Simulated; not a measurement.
**C3H9PSi: a spread of methods and bases**

How do the results and run time of C3H9PSi respond when the settings are drawn wide?

Program: an electronic-structure code, Gaussian basis. Level of theory: the settings change from run to run. These are calculated values, not measurements.

## (1) The geometry

An earlier PBE0-D4 in a triple-zeta def2 set relaxation fixed the geometry.

SMILES `P[SiH2]C1CC1`, 14 atoms, charge 0, spin multiplicity 1.

Atoms are counted from 1 here; the program's logs count them from 0.

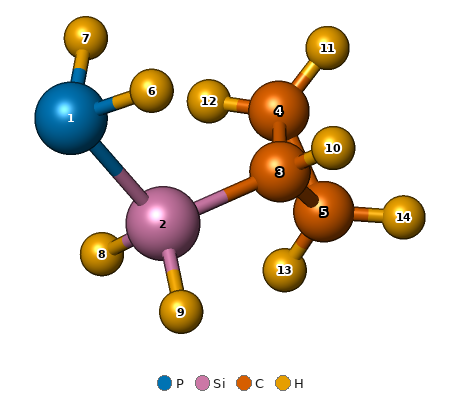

The geometry (phosphorus blue, silicon pink, carbon orange, hydrogen amber); atoms are numbered from 1 in the order of the file.

## (2) wB97X/def2-mTZVP

This run has coordinates scaled by 0.92.

in.yaml

```yaml
crystal:
  periodic: [false, false, false]
  atoms:
    - {symbol: P, position_ang: [-2.224965, 1.162241, 1.030927]}
    - {symbol: Si, position_ang: [-0.360862, 0.262707, 1.189880]}
    - {symbol: C, position_ang: [0.553161, 0.233969, -0.248666]}
    - {symbol: C, position_ang: [0.321428, -0.762952, -1.184784]}
    - {symbol: C, position_ang: [1.482796, -0.776176, -0.457151]}
    - {symbol: H, position_ang: [-1.745384, 2.236481, 0.459095]}
    - {symbol: H, position_ang: [-2.496433, 0.582266, -0.109501]}
    - {symbol: H, position_ang: [-0.567245, -1.036057, 1.579399]}
    - {symbol: H, position_ang: [0.306517, 0.916767, 2.192164]}
    - {symbol: H, position_ang: [0.798891, 1.124844, -0.628713]}
    - {symbol: H, position_ang: [0.371292, -0.512462, -2.147849]}
    - {symbol: H, position_ang: [-0.368979, -1.452563, -0.976932]}
    - {symbol: H, position_ang: [1.586565, -1.474039, 0.247747]}
    - {symbol: H, position_ang: [2.331257, -0.531892, -0.919119]}
basis:
  gaussian: {orbitals: def2-mTZVP}
hamiltonian: {xc: {name: wB97X}}
```

The run is started by

```sh
dft run in.yaml --threads 4 --pin off --events-out ev --progress --plain --max-ram 10444MiB
```

The log of the run:

```text
Functional definition: wB97X
  name "wB97X"
  cite "Chai & Head-Gordon, J. Chem. Phys. 128, 084106 (2008) doi:10.1063/1.2834918"
  cite "Becke, J. Chem. Phys. 107, 8554 (1997) doi:10.1063/1.475007"
  parameter omega = 0.3/bohr
  parameter cx = 0.157706
  parameter cx1 = 0.726479
  parameter cx2 = 1.04760
  parameter cx3 = -5.70635
  parameter cx4 = 13.2794
  parameter css1 = -4.33879
  parameter css2 = 18.2308
  parameter css3 = -31.7430
  parameter css4 = 17.2901
  parameter cos1 = 2.37031
  parameter cos2 = -11.3995
  parameter cos3 = 6.58405
  parameter cos4 = -3.78132
  # The coefficients of nought are those of the uniform gas.
  exchange = spin_sum(e_x_unif_sr(omega)*poly(b97_u_x, 1 - cx, cx1, cx2, cx3, cx4)) + cx*exact_x_sr(omega)
      + exact_x_lr(omega)
  correlation = spin_sum(e_c_pw_same_spin*poly(b97_u_same, 1, css1, css2, css3, css4))
      + integral(e_c_pw_opposite_spin*poly(b97_u_opposite, 1, cos1, cos2, cos3, cos4))
1392 factors; their error is unknown
398 factors; integrals over basis functions are off by at most 4.6e-6 eV
mean field evaluation 1: about -20414.3049 eV, gradient 5.3e1 eV
mean field evaluation 2: about -20416.6852 eV, gradient 4.2e1 eV
mean field evaluation 4: about -20420.5514 eV, gradient 8.2e-1 eV
mean field evaluation 8: about -20420.5748 eV, gradient 5.0e-1 eV
mean field evaluation 16: about -20420.5754 eV, gradient 2.6e-5 eV
mean field -20420.57538783 eV, -750.4423039395 hartree, gradient 2.6e-5 eV, S^2 0.000000; 0 other end points of the search recorded, 0 dependent functions left out
reference -20420.57534984 eV, -750.4423025434 hartree; 28, 28 occupied and 100, 100 virtual orbitals, 1392 factors
Total energy: -20420.57534984 eV, -750.4423025434 hartree
```

Wall time 4.2 s (4 threads of Arm Neoverse V1, shared host); peak memory 0.37 GiB.

## (3) CCSD/def2-SVP

in.yaml

```yaml
crystal:
  periodic: [false, false, false]
  atoms:
    - {symbol: P, position_ang: [-2.418440, 1.263305, 1.120573]}
    - {symbol: Si, position_ang: [-0.392241, 0.285551, 1.293348]}
    - {symbol: C, position_ang: [0.601262, 0.254314, -0.270290]}
    - {symbol: C, position_ang: [0.349378, -0.829295, -1.287808]}
    - {symbol: C, position_ang: [1.611734, -0.843669, -0.496903]}
    - {symbol: H, position_ang: [-1.897156, 2.430957, 0.499016]}
    - {symbol: H, position_ang: [-2.713514, 0.632898, -0.119023]}
    - {symbol: H, position_ang: [-0.616571, -1.126148, 1.716738]}
    - {symbol: H, position_ang: [0.333171, 0.996486, 2.382787]}
    - {symbol: H, position_ang: [0.868360, 1.222656, -0.683384]}
    - {symbol: H, position_ang: [0.403579, -0.557024, -2.334618]}
    - {symbol: H, position_ang: [-0.401065, -1.578873, -1.061883]}
    - {symbol: H, position_ang: [1.724527, -1.602216, 0.269290]}
    - {symbol: H, position_ang: [2.533975, -0.578143, -0.999042]}
basis:
  gaussian: {orbitals: def2-SVP}
hamiltonian: {xc: {name: HF}}
correlation: {method: ccsd}
```

Launched as before.

The log of the run (excerpt; [...] marks lines left out):

```text
Functional definition: HF
  name "HF"
  cite "Fock, Z. Phys. 61, 126 (1930) doi:10.1007/BF01340294"
  parent pbe
[...]
1227 factors; integrals over basis functions are off by at most 1.4e-3 eV
[...]
mean field -20359.66247427 eV, -748.2037956545 hartree, gradient 1.9e-6 eV, S^2 0.000000; 0 other end points of the search recorded, 0 dependent functions left out
13 core orbitals not correlated: weight in the atoms' cores, before any rotation towards them, 1.000 or more for the frozen orbitals, at most 0.000 for the correlated occupied ones
reference -20359.66247427 eV, -748.2037956545 hartree; 15, 15 occupied and 95, 95 virtual orbitals, 1227 factors
second order -17.41862751 eV of doubles, -0.00000000 eV of singles
cycle   1  -18.71559083 eV  change    -1.3e0 eV  update   9.5e-2
[...]
cycle   8  -19.35818601 eV  change   -1.3e-5 eV  update   3.5e-5
Total energy: -20379.02066028 eV, -748.9151958688 hartree
```

Run time: 3.7 s. Hardware: 4 threads of Arm Neoverse V1, shared host; peak memory 0.67 GiB.

T1 0.010.

## (4) RPBE/def2-SVP

Set apart from the defaults: charge -1, multiplicity 2, D4 dispersion.

Edit in.yaml of step 3 so:

```diff
@@ -19,3 +19,5 @@
   gaussian: {orbitals: def2-SVP}
-hamiltonian: {xc: {name: HF}}
-correlation: {method: ccsd}
+total_charge: -1
+magnetization: {spin_polarized: true, initial_magnetization: 1}
+hamiltonian: {xc: {name: RPBE}, dispersion: d4}
+output: {forces: true}
```

The command is unchanged.

The log of the run (excerpt; [...] marks lines left out):

```text
Functional definition: RPBE
  name "RPBE"
  cite "Hammer, Hansen & Nørskov, Phys. Rev. B 59, 7413 (1999) doi:10.1103/PhysRevB.59.7413"
  cite "Perdew, Burke & Ernzerhof, Phys. Rev. Lett. 77, 3865 (1996) doi:10.1103/PhysRevLett.77.3865"
[...]
1399 factors; their error is unknown
[...]
mean field -20411.94204690 eV, -750.1250345124 hartree, gradient 4.0e-6 eV, S^2 0.751533; 10 other end points of the search recorded, 0 dependent functions left out
[...]
reference -20411.94209330 eV, -750.1250362176 hartree; 29, 28 occupied and 94, 95 virtual orbitals, 1399 factors
Total energy: -20413.28559629 eV, -750.1744090417 hartree
Atom 0 at    -2.418440     1.263305     1.120573 Å, force    -0.455057    -1.718982     2.005563 eV/Å
Atom 1 at    -0.392241     0.285551     1.293348 Å, force    -1.168382     0.704901    -0.247353 eV/Å
[...]
Atom 4 at     1.611734    -0.843669    -0.496903 Å, force    -0.682503     0.111128     0.241788 eV/Å
Atom 5 at    -1.897156     2.430957     0.499016 Å, force     0.677171     1.795272    -1.470761 eV/Å
Atom 6 at    -2.713514     0.632898    -0.119023 Å, force    -0.324503    -0.005871    -0.934296 eV/Å
Atom 7 at    -0.616571    -1.126148     1.716738 Å, force     0.258630    -0.786178     0.321640 eV/Å
Atom 8 at     0.333171     0.996486     2.382787 Å, force     0.673421     0.061000     0.748284 eV/Å
Atom 9 at     0.868360     1.222656    -0.683384 Å, force     0.381446     1.315990    -0.661667 eV/Å
Atom 10 at     0.403579    -0.557024    -2.334618 Å, force     0.202861     0.344914    -1.240869 eV/Å
Atom 11 at    -0.401065    -1.578873    -1.061883 Å, force    -0.589203    -0.501310     0.087167 eV/Å
Atom 12 at     1.724527    -1.602216     0.269290 Å, force     0.132941    -0.541489     0.561103 eV/Å
Atom 13 at     2.533975    -0.578143    -0.999042 Å, force     1.109687     0.320473    -0.728026 eV/Å
Dipole moment:     0.266488    -0.443973    -0.080871 e Å
```

Run time: 12 s. Hardware: 4 threads of Arm Neoverse V1, shared host; peak memory 0.35 GiB.

Largest force 2.680 eV/Å, ⟨S²⟩ 0.752.

## (5) r2SCANh/def2-mTZVPP

Options: a point charge of 1.00 e beside it, D4 dispersion.

Edit in.yaml of step 4 so:

```diff
@@ -18,6 +18,4 @@
 basis:
-  gaussian: {orbitals: def2-SVP}
-total_charge: -1
-magnetization: {spin_polarized: true, initial_magnetization: 1}
-hamiltonian: {xc: {name: RPBE}, dispersion: d4}
+  gaussian: {orbitals: def2-mTZVPP, point_charges: [{charge: 1.00, position_ang: [6.220, -0.075, -0.288]}]}
+hamiltonian: {xc: {name: r2SCANh}, dispersion: d4}
 output: {forces: true}
```

The command is unchanged.

The log of the run (excerpt; [...] marks lines left out):

```text
Functional definition: r2SCANh
  name "r2SCANh"
  cite "Bursch, Neugebauer, Ehlert & Grimme, J. Chem. Phys. 156, 134105 (2022) doi:10.1063/5.0086040"
  cite "Furness, Kaplan, Ning, Perdew & Sun, J. Phys. Chem. Lett. 11, 8208 (2020) doi:10.1021/acs.jpclett.0c02405"
  cite "Furness, Kaplan, Ning, Perdew & Sun, J. Phys. Chem. Lett. 11, 9248 (2020) doi:10.1021/acs.jpclett.0c03077"
  parent r2scan
[...]
1471 factors; integrals over basis functions are off by at most 1.5e-3 eV
[...]
mean field -20421.14895101 eV, -750.4633819977 hartree, gradient 6.2e-5 eV, S^2 0.000000; 0 other end points of the search recorded, 0 dependent functions left out
[...]
reference -20421.14896238 eV, -750.4633824157 hartree; 28, 28 occupied and 128, 128 virtual orbitals, 1471 factors
Total energy: -20421.23912635 eV, -750.4666958804 hartree
[...]
Atom 4 at     1.611734    -0.843669    -0.496903 Å, force     0.171422    -0.104769     0.164381 eV/Å
Atom 5 at    -1.897156     2.430957     0.499016 Å, force    -0.004746    -0.005919     0.004824 eV/Å
Atom 6 at    -2.713514     0.632898    -0.119023 Å, force     0.004473     0.001772     0.011633 eV/Å
Atom 7 at    -0.616571    -1.126148     1.716738 Å, force     0.087897     0.060319    -0.054302 eV/Å
Atom 8 at     0.333171     0.996486     2.382787 Å, force     0.048695    -0.046365    -0.077645 eV/Å
Atom 9 at     0.868360     1.222656    -0.683384 Å, force    -0.023131    -0.004797    -0.047426 eV/Å
Atom 10 at     0.403579    -0.557024    -2.334618 Å, force     0.000387    -0.005916     0.026407 eV/Å
Atom 11 at    -0.401065    -1.578873    -1.061883 Å, force     0.056289     0.009672     0.010410 eV/Å
Atom 12 at     1.724527    -1.602216     0.269290 Å, force    -0.017427    -0.026187    -0.001595 eV/Å
Atom 13 at     2.533975    -0.578143    -0.999042 Å, force     0.027496    -0.005766    -0.144372 eV/Å
Dipole moment:    -0.096186     0.014940    -0.252599 e Å
```

It took 4.2 s on 4 threads of Arm Neoverse V1, shared host; peak memory 0.42 GiB.

Largest force 0.432 eV/Å, dipole 1.30 D.

## (6) PBE0/def2-SVP

This run has charge +1, multiplicity 2, atoms shaken by 0.03 Å.

in.yaml

```yaml
crystal:
  periodic: [false, false, false]
  atoms:
    - {symbol: P, position_ang: [-2.462452, 1.273535, 1.129669]}
    - {symbol: Si, position_ang: [-0.378544, 0.291500, 1.326295]}
    - {symbol: C, position_ang: [0.623425, 0.273589, -0.217162]}
    - {symbol: C, position_ang: [0.374934, -0.841756, -1.281304]}
    - {symbol: C, position_ang: [1.622628, -0.836970, -0.454251]}
    - {symbol: H, position_ang: [-1.886311, 2.437422, 0.458783]}
    - {symbol: H, position_ang: [-2.703140, 0.632243, -0.104424]}
    - {symbol: H, position_ang: [-0.618376, -1.140841, 1.644232]}
    - {symbol: H, position_ang: [0.359024, 0.992569, 2.359778]}
    - {symbol: H, position_ang: [0.861437, 1.292530, -0.700138]}
    - {symbol: H, position_ang: [0.397339, -0.592160, -2.337836]}
    - {symbol: H, position_ang: [-0.370932, -1.564013, -1.095654]}
    - {symbol: H, position_ang: [1.735435, -1.595519, 0.296884]}
    - {symbol: H, position_ang: [2.483596, -0.561695, -0.932520]}
basis:
  gaussian: {orbitals: def2-SVP}
total_charge: 1
magnetization: {spin_polarized: true, initial_magnetization: 1}
hamiltonian: {xc: {name: PBE0}}
```

Launched as before.

The log of the run (excerpt; [...] marks lines left out):

```text
Functional definition: PBE0
  name "PBE0"
  cite "Adamo & Barone, J. Chem. Phys. 110, 6158 (1999) doi:10.1063/1.478522"
  cite "Perdew, Burke & Ernzerhof, Phys. Rev. Lett. 77, 3865 (1996) doi:10.1103/PhysRevLett.77.3865"
  parent pbe
[...]
1227 factors; integrals over basis functions are off by at most 1.2e-3 eV
[...]
mean field -20395.54703575 eV, -749.5225289655 hartree, gradient 3.2e-5 eV, S^2 0.758704; 3 other end points of the search recorded, 0 dependent functions left out
reference -20395.54706584 eV, -749.5225300712 hartree; 28, 27 occupied and 95, 96 virtual orbitals, 1227 factors
Total energy: -20395.54706584 eV, -749.5225300712 hartree
```

It took 4.9 s on 4 threads of Arm Neoverse V1, shared host; peak memory 0.38 GiB.

⟨S²⟩ 0.759.

[end of part 1 of 2]
